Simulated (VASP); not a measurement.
# CeNiC₂: crystal structure

CeNiC₂ in the orthorhombic space group Amm2, a = 3.826 Å, b = 4.496 Å and c = 6.006 Å. Cell and atoms were relaxed with rev-vdW-DF2+U in VASP.

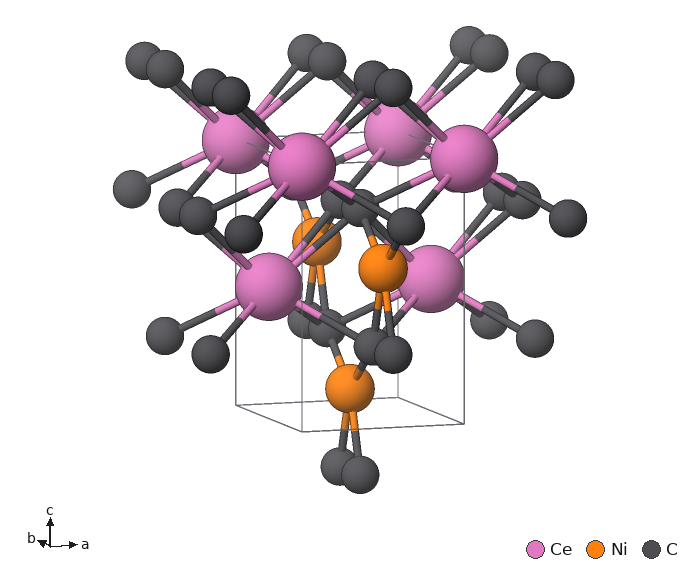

The frame is the conventional cell. Atoms beyond the cell are drawn where they complete the neighbours of those inside.

Around each Ce lie eight C, 2.70–2.75 Å away. Around each Ni lie four C, 1.94–1.97 Å away. Each C is bound to one C, four Ce and two Ni. The bonds link all atoms into one three-dimensional net.

The conventional cell holds 2 formula units in 103.3 Å³, which makes a density of 7.16 g/cm³.

Cost of the run (VASP, cell relaxation, rev-vdW-DF2+U, spin-polarised, CeNiC2, 4 atoms, k-mesh 7×7×7, cutoff 520 eV): 6.5 min of wall time on 4 MPI ranks of Intel Xeon Platinum 8488C (Sapphire Rapids), shared host.
